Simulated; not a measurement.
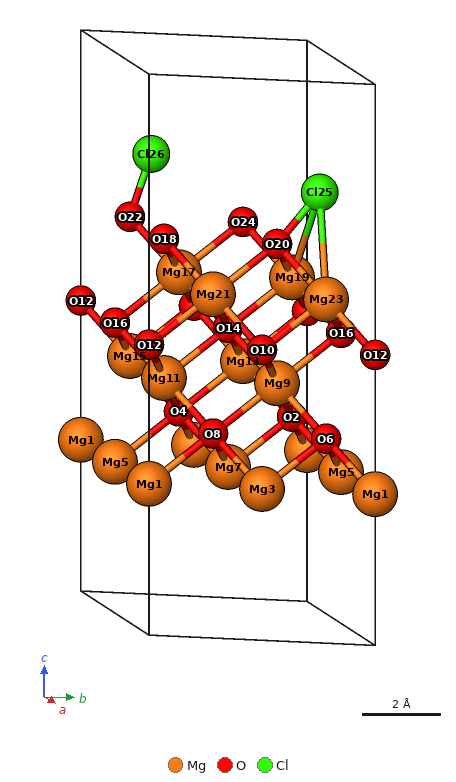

*The input geometry (ball-and-stick view of the cell of the calculation, with the vacuum cut short, seen slightly off an axis; atoms are numbered from 1 in the order of the input). An atom can appear more than once, as a periodic image.*

## Mg6ClO6: geometry relaxation (part 1 of 2)

Mg6ClO6 (slab, 26 atoms in the cell), computed with DFT PBE, scalar-relativistic, plane waves, PAW, PAW set soft_1, no spin polarisation.

The structure derives from an entry of the Crystallography Open Database. The input holds or restrains some coordinates. It belongs to a series of runs on one base structure; here: end point B relaxed. Figures and captions count atoms from 1; the log counts them from 0 in places.

**The input**
```yaml
crystal:
  lattice:
    - [5.951011, 0.0, 0.0]
    - [2.975505, 5.153726, 0.0]
    - [0.0, 0.0, 18.073725]
  atoms:
    - { symbol: Mg, position: [0.0, 0.0, 0.05532894] }
    - { symbol: O, position: [0.33333333, 0.8333334, 0.12253949] }
    - { symbol: Mg, position: [1.0e-08, 0.50000004, 0.05532894] }
    - { symbol: O, position: [0.33333332, 0.33333336, 0.12253949] }
    - { symbol: Mg, position: [0.49999997, 0.0, 0.05532894] }
    - { symbol: O, position: [0.8333333, 0.8333334, 0.12253949] }
    - { symbol: Mg, position: [0.49999998, 0.50000004, 0.05532894] }
    - { symbol: O, position: [0.83333329, 0.33333336, 0.12253949] }
    - { symbol: Mg, position: [0.66666664, 0.66666672, 0.18975003] }
    - { symbol: O, position: [0.99999995, 0.50000004, 0.25696058] }
    - { symbol: Mg, position: [0.66666663, 0.16666668, 0.18975003] }
    - { symbol: O, position: [0.99999994, 0.0, 0.25696058] }
    - { symbol: Mg, position: [0.16666667, 0.66666672, 0.18975003] }
    - { symbol: O, position: [0.49999998, 0.50000004, 0.25696058] }
    - { symbol: Mg, position: [0.16666666, 0.16666668, 0.18975003] }
    - { symbol: O, position: [0.49999997, 0.0, 0.25696058] }
    - { symbol: Mg, position: [0.33333332, 0.33333336, 0.32417113] }
    - { symbol: O, position: [0.66666663, 0.16666668, 0.39138168] }
    - { symbol: Mg, position: [0.33333333, 0.8333334, 0.32417113] }
    - { symbol: O, position: [0.66666664, 0.66666672, 0.39138168] }
    - { symbol: Mg, position: [0.83333329, 0.33333336, 0.32417113] }
    - { symbol: O, position: [0.16666666, 0.16666668, 0.39138168] }
    - { symbol: Mg, position: [0.8333333, 0.8333334, 0.32417113] }
    - { symbol: O, position: [0.16666667, 0.66666672, 0.39138168] }
    - { symbol: Cl, position: [0.55555554, 0.88888896, 0.46220272] }
    - { symbol: Cl, position: [0.11111113, 1.27777788, 0.48046127] }
basis:
  ecutwfc: 420.0
kpoints:
  mp_grid: { grid: [3, 3, 1] }
hamiltonian:
  xc: pbe
  pseudopotentials: { kind: paw, paw: { folder: soft_1 } }
scf:
  occupations: { method: fermi_dirac, width: 0.02 }
  lower_state_search: "off"
relax:
  f_tol: 0.03
  max_steps: 60
  adjacent_minimum: "off"
  constraints: [{ sites: [0, 1, 2, 3, 4, 5, 6, 7] }]
```

Run on 4 threads of Intel Xeon @ 2.50GHz (Skylake/Cascade Lake), 12 GiB of memory available, shared host.

Launch command:
```bash
dft run input.yaml --threads 4 --pin off --max-ram 10240MiB --backend cpu --events-out ev --progress --plain --runs-dir out
```

**Output**
```
Engine: dft, x86_64-unknown-linux-gnu
Pseudopotentials: kind: paw
Pseudopotential: Mg, paw, valence charge 10, recommended cutoff 420 eV (normal), [file]
Pseudopotential: O, paw, valence charge 6, recommended cutoff 420 eV (normal), [file]
Pseudopotential: Cl, paw, valence charge 7, recommended cutoff 420 eV (normal), [file]
Functional definition: PBE
  parameter kappa = 0.804
  parameter beta = 0.06672455060314922
  exchange = pbe_x(kappa = kappa, mu = beta*pi^2/3)
  correlation = pbe_c(beta = beta)
Crystal: 26 atoms, lattice volume = 554.319 Å³
Basis set: ecut = 420 eV, 10765 PW (Γ), exchange–correlation on 80×80×250 points (8 copies of the dense FFT grid, shifted against one another)
Bands: 129, of which v1, the nominal top of the filled ones, is band 103 counted from 1 (102 counted from 0)
Symmetry: 1 space group operations
Space group: P1 (ITA 1), of the structure as read, at distance tolerance 8.2e-5 Å
k-points: 5 of 9 (time reversal used)
Non-local potential: Mg, projectors of the file, l = 0: 3, l = 1: 2, l = 2: 1
Non-local potential: O, projectors of the file, l = 0: 2, l = 1: 2, l = 2: 1
Non-local potential: Cl, projectors of the file, l = 0: 2, l = 1: 2, l = 2: 1
PAW form: soft (Blöchl's): semilocal exchange-correlation on the pseudo side does not see the compensation charge
PAW one-centre angular grid: Mg, 110 points (default); XC on 64 Gauss nodes
PAW one-centre angular grid: O, 110 points (default); XC on 64 Gauss nodes
PAW one-centre angular grid: Cl, 110 points (default); XC on 64 Gauss nodes
Initial density: superposition of atomic densities (neutral atoms: chi_scale 0, normalization atom)
Initial wavefunctions: pseudopotential atomic-orbital guess
Functional: x = pbe(κ = 0.804, μ = 0.2195149727645171), c = pbe(β = 0.06672455060314922)
SCF iter   1: F=—  HF=-32095.003454 eV  |F-HF|=—  |Δ(HF+E_count)|=         —  Δρ=1.15e-1  dr2=1.24e2  ethr=3.10e-3  ⟨swp⟩=8.8  Hψ=2972  notcnv=0  defer=60
preconditioner: auto → LDOS  [insulator: Δε(μ)=1.121 eV  Ē_g=12.798 eV  σ=0.020 eV  W_gap=0.66  n_scr=108 (ndim 8)  ℏωp=15.0 eV  f_vac=0.438  D(μ)=14.81/eV (n_scr^D=96)  ε∞_Penn≈2.4  β→1.0]
SCF iter   2: F=—  HF=-32497.672623 eV  |F-HF|=—  |Δ(HF+E_count)|=    4.03e2  Δρ=4.12e-1  dr2=1.08e4  ethr=3.10e-3  ⟨swp⟩=14.0  Hψ=3433  notcnv=0  defer=99  recentre
SCF iter   3: F=—  HF=-32083.739543 eV  |F-HF|=—  |Δ(HF+E_count)|=    4.14e2  Δρ=7.87e-2  dr2=8.42e1  ethr=3.10e-3  ⟨swp⟩=6.6  Hψ=2637  notcnv=0  defer=94
SCF iter   4: F=—  HF=-32073.033099 eV  |F-HF|=—  |Δ(HF+E_count)|=    1.07e1  Δρ=3.96e-2  dr2=6.37e1  ethr=3.10e-3  ⟨swp⟩=4.6  Hψ=1085  notcnv=0  defer=100
SCF iter   5: F=—  HF=-32071.045353 eV  |F-HF|=—  |Δ(HF+E_count)|=    1.99e0  Δρ=3.86e-2  dr2=1.46e1  ethr=3.10e-3  ⟨swp⟩=4.0  Hψ=1083  notcnv=0  defer=96
SCF iter   6: F=—  HF=-32069.639225 eV  |F-HF|=—  |Δ(HF+E_count)|=    1.41e0  Δρ=3.10e-2  dr2=8.44e0  ethr=3.10e-3  ⟨swp⟩=4.2  Hψ=798  notcnv=0  defer=90
SCF iter   7: F=—  HF=-32068.869101 eV  |F-HF|=—  |Δ(HF+E_count)|=   7.70e-1  Δρ=1.31e-2  dr2=1.01e0  ethr=3.10e-3  ⟨swp⟩=2.2  Hψ=808  notcnv=0  defer=96
SCF iter   8: F=—  HF=-32068.857739 eV  |F-HF|=—  |Δ(HF+E_count)|=   1.14e-2  Δρ=1.24e-2  dr2=6.17e0  ethr=4.92e-4  ⟨swp⟩=2.2  Hψ=886  notcnv=0  defer=96  recentre
SCF iter   9: F=—  HF=-32069.176914 eV  |F-HF|=—  |Δ(HF+E_count)|=   3.19e-1  Δρ=1.59e-2  dr2=4.25e0  ethr=4.92e-4  ⟨swp⟩=3.0  Hψ=877  notcnv=0  defer=96
SCF iter  10: F=—  HF=-32068.960121 eV  |F-HF|=—  |Δ(HF+E_count)|=   2.17e-1  Δρ=9.04e-3  dr2=3.06e0  ethr=4.92e-4  ⟨swp⟩=2.8  Hψ=701  notcnv=0  defer=93
SCF iter  11: F=—  HF=-32068.877368 eV  |F-HF|=—  |Δ(HF+E_count)|=   8.28e-2  Δρ=8.83e-3  dr2=2.78e0  ethr=4.92e-4  ⟨swp⟩=1.0  Hψ=671  notcnv=0  defer=93
SCF iter  12: F=—  HF=-32068.835414 eV  |F-HF|=—  |Δ(HF+E_count)|=   4.20e-2  Δρ=7.47e-3  dr2=1.88e0  ethr=4.92e-4  ⟨swp⟩=1.0  Hψ=552  notcnv=0  defer=93
SCF iter  13: F=—  HF=-32068.809982 eV  |F-HF|=—  |Δ(HF+E_count)|=   2.54e-2  Δρ=2.10e-3  dr2=3.91e-2  ethr=4.92e-4  ⟨swp⟩=1.2  Hψ=591  notcnv=0  defer=93
SCF iter  14: F=—  HF=-32068.810367 eV  |F-HF|=—  |Δ(HF+E_count)|=   3.85e-4  Δρ=1.88e-3  dr2=1.22e-1  ethr=1.90e-5  ⟨swp⟩=2.0  Hψ=789  notcnv=0  defer=95
SCF iter  15: F=—  HF=-32068.814262 eV  |F-HF|=—  |Δ(HF+E_count)|=   3.89e-3  Δρ=3.98e-3  dr2=7.35e-1  ethr=1.90e-5  ⟨swp⟩=1.6  Hψ=554  notcnv=0  defer=95  recentre
SCF iter  16: F=—  HF=-32068.813550 eV  |F-HF|=—  |Δ(HF+E_count)|=   7.12e-4  Δρ=3.22e-3  dr2=4.52e-1  ethr=1.90e-5  ⟨swp⟩=1.6  Hψ=554  notcnv=0  defer=95
SCF iter  17: F=—  HF=-32068.809904 eV  |F-HF|=—  |Δ(HF+E_count)|=   3.65e-3  Δρ=1.20e-3  dr2=6.80e-2  ethr=1.90e-5  ⟨swp⟩=1.2  Hψ=671  notcnv=0  defer=95
SCF iter  18: F=—  HF=-32068.809431 eV  |F-HF|=—  |Δ(HF+E_count)|=   4.73e-4  Δρ=4.08e-4  dr2=6.46e-3  ethr=1.90e-5  ⟨swp⟩=1.0  Hψ=549  notcnv=0  defer=95
SCF iter  19: F=—  HF=-32068.809173 eV  |F-HF|=—  |Δ(HF+E_count)|=   2.58e-4  Δρ=2.33e-4  dr2=1.94e-3  ethr=3.13e-6  ⟨swp⟩=1.4  Hψ=596  notcnv=0  defer=95
SCF iter  20: F=—  HF=-32068.809156 eV  |F-HF|=—  |Δ(HF+E_count)|=   1.68e-5  Δρ=1.33e-4  dr2=5.46e-4  ethr=9.43e-7  ⟨swp⟩=1.0  Hψ=549  notcnv=0  defer=95
SCF iter  21: F=—  HF=-32068.809152 eV  |F-HF|=—  |Δ(HF+E_count)|=   3.98e-6  Δρ=7.29e-5  dr2=1.22e-4  ethr=2.65e-7  ⟨swp⟩=1.8  Hψ=627  notcnv=0  defer=95
SCF iter  22: F=-32068.809143 eV  HF=-32068.809150 eV  |F-HF|=7.00e-6  |Δ(HF+E_count)|=   1.81e-6  Δρ=2.66e-5  dr2=9.15e-6  ethr=1.09e-8  ⟨swp⟩=3.6  Hψ=2092  notcnv=0
SCF 1 converged in 22 iterations: F = -32068.809143 eV  dr2 = 9.15e-6
  greatest PAW one-centre occupation: 1.000 electrons in one spin orbital (limit 2), on the Mg atom at site 14 (counted from 0), in its partial waves of l = 0
relax step   1: F+E_penalty+E_count = -32068.80914339 eV  Δ(F+E_penalty+E_count) = +0.000e0 eV  max|allowed force component| = 2.611e0 eV/Å  Δτ_max = 0.0000 Å  (22 SCF iters, dr2 threshold 2.25e-5 eV, accepted)
Initial density: handed on by an earlier stage of this run
Initial wavefunctions: those handed on with the density
iter 1 solved again at ethr=3.09e-3 eV; its pass at ethr=3.10e-3 eV (dr2=6.36e0 eV) is discarded
SCF iter   1: F=—  HF=-32070.104260 eV  |F-HF|=—  |Δ(HF+E_count)|=         —  Δρ=1.62e-2  dr2=6.35e0  ethr=3.09e-3  ⟨swp⟩=1.0  Hψ=2198  notcnv=0  defer=92
preconditioner: auto → LDOS  [metal: Δε(μ)=0.027 eV  Ē_g=13.191 eV  σ=0.020 eV  W_gap=0.32  n_scr=108 (ndim 8)  ℏωp=16.5 eV  f_vac=0.437  D(μ)=17.38/eV (n_scr^D=120)  β→1.0]
SCF iter   2: F=—  HF=-32072.545882 eV  |F-HF|=—  |Δ(HF+E_count)|=    2.44e0  Δρ=4.34e-2  dr2=1.33e2  ethr=3.08e-3  ⟨swp⟩=4.2  Hψ=1235  notcnv=0  defer=84  recentre
SCF iter   3: F=—  HF=-32069.937968 eV  |F-HF|=—  |Δ(HF+E_count)|=    2.61e0  Δρ=1.32e-2  dr2=5.23e0  ethr=3.08e-3  ⟨swp⟩=3.0  Hψ=790  notcnv=0  defer=81
[...]
  greatest PAW one-centre occupation: 1.000 electrons in one spin orbital (limit 2), on the Mg atom at site 22 (counted from 0), in its partial waves of l = 0
relax step   2: F+E_penalty+E_count = -32069.81956951 eV  Δ(F+E_penalty+E_count) = -1.010e0 eV  max|allowed force component| = 1.864e0 eV/Å  Δτ_max = 0.1947 Å  (16 SCF iters, dr2 threshold 1.00e-4 eV, accepted)
preconditioner: auto → LDOS  [insulator: Δε(μ)=0.154 eV  Ē_g=13.180 eV  σ=0.020 eV  W_gap=0.81  n_scr=108 (ndim 8)  ℏωp=16.5 eV  f_vac=0.435  D(μ)=9.60/eV (n_scr^D=52)  ε∞_Penn≈2.6  β→1.0]
relax step   3: F+E_penalty+E_count = -32070.83379094 eV  Δ(F+E_penalty+E_count) = -1.014e0 eV  max|allowed force component| = 1.254e0 eV/Å  Δτ_max = 0.1951 Å  (14 SCF iters, dr2 threshold 1.00e-4 eV, accepted)
preconditioner: auto → LDOS  [insulator: Δε(μ)=0.212 eV  Ē_g=12.957 eV  σ=0.020 eV  W_gap=0.71  n_scr=108 (ndim 8)  ℏωp=16.5 eV  f_vac=0.434  D(μ)=9.02/eV (n_scr^D=50)  ε∞_Penn≈2.6  β→1.0]
relax step   4: F+E_penalty+E_count = -32071.14251081 eV  Δ(F+E_penalty+E_count) = -3.087e-1 eV  max|allowed force component| = 8.495e-1 eV/Å  Δτ_max = 0.1950 Å  (13 SCF iters, dr2 threshold 1.00e-4 eV, accepted)
preconditioner: auto → LDOS  [metal: Δε(μ)=0.010 eV  Ē_g=12.835 eV  σ=0.020 eV  W_gap=0.13  n_scr=108 (ndim 8)  ℏωp=16.5 eV  f_vac=0.431  D(μ)=12.85/eV (n_scr^D=64)  β→1.0]
relax step   5: F+E_penalty+E_count = -32071.31773433 eV  Δ(F+E_penalty+E_count) = -1.752e-1 eV  max|allowed force component| = 7.118e-1 eV/Å  Δτ_max = 0.2000 Å  (10 SCF iters, dr2 threshold 1.00e-4 eV, accepted)
preconditioner: auto → LDOS  [insulator: Δε(μ)=0.139 eV  Ē_g=12.802 eV  σ=0.020 eV  W_gap=0.74  n_scr=108 (ndim 8)  ℏωp=16.5 eV  f_vac=0.429  D(μ)=17.39/eV (n_scr^D=120)  ε∞_Penn≈2.7  β→1.0]
relax step   6: F+E_penalty+E_count = -32071.44626151 eV  Δ(F+E_penalty+E_count) = -1.285e-1 eV  max|allowed force component| = 3.969e-1 eV/Å  Δτ_max = 0.2000 Å  (9 SCF iters, dr2 threshold 1.00e-4 eV, accepted)
preconditioner: auto → LDOS  [insulator: Δε(μ)=0.135 eV  Ē_g=12.814 eV  σ=0.020 eV  W_gap=0.56  n_scr=108 (ndim 8)  ℏωp=16.5 eV  f_vac=0.427  D(μ)=15.48/eV (n_scr^D=108)  ε∞_Penn≈2.7  β→1.0]
relax step   7: F+E_penalty+E_count = -32071.50552336 eV  Δ(F+E_penalty+E_count) = -5.926e-2 eV  max|allowed force component| = 1.347e-1 eV/Å  Δτ_max = 0.2000 Å  (9 SCF iters, dr2 threshold 4.90e-5 eV, accepted)
preconditioner: auto → LDOS  [insulator: Δε(μ)=0.111 eV  Ē_g=12.817 eV  σ=0.020 eV  W_gap=0.69  n_scr=108 (ndim 8)  ℏωp=16.5 eV  f_vac=0.427  D(μ)=17.67/eV (n_scr^D=120)  ε∞_Penn≈2.7  β→1.0]
relax step   8: F+E_penalty+E_count = -32071.51707716 eV  Δ(F+E_penalty+E_count) = -1.155e-2 eV  max|allowed force component| = 5.450e-2 eV/Å  Δτ_max = 0.1253 Å  (8 SCF iters, dr2 threshold 2.09e-6 eV, accepted)
preconditioner: auto → LDOS  [insulator: Δε(μ)=0.100 eV  Ē_g=12.827 eV  σ=0.020 eV  W_gap=0.51  n_scr=108 (ndim 8)  ℏωp=16.5 eV  f_vac=0.427  D(μ)=16.75/eV (n_scr^D=108)  ε∞_Penn≈2.7  β→1.0]
  greatest PAW one-centre occupation: 1.000 electrons in one spin orbital (limit 2), on the Mg atom at site 16 (counted from 0), in its partial waves of l = 0
relax step   9: F+E_penalty+E_count = -32071.51838802 eV  Δ(F+E_penalty+E_count) = -1.311e-3 eV  max|allowed force component| = 1.701e-2 eV/Å  Δτ_max = 0.0294 Å  (10 SCF iters, accepted)
```

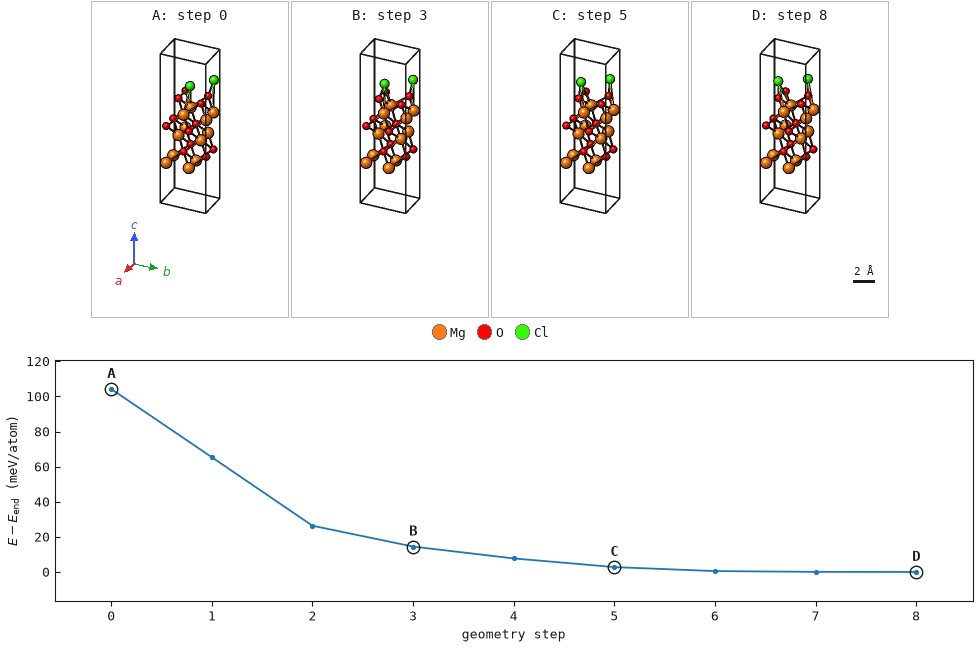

*Frames of the restrained relaxation (ball-and-stick view of the cell of the calculation, with the vacuum cut short (origin shifted), seen slightly off an axis) above the curves, on which the letters mark them (the first geometry is step 0 here and step 1 in the log).*
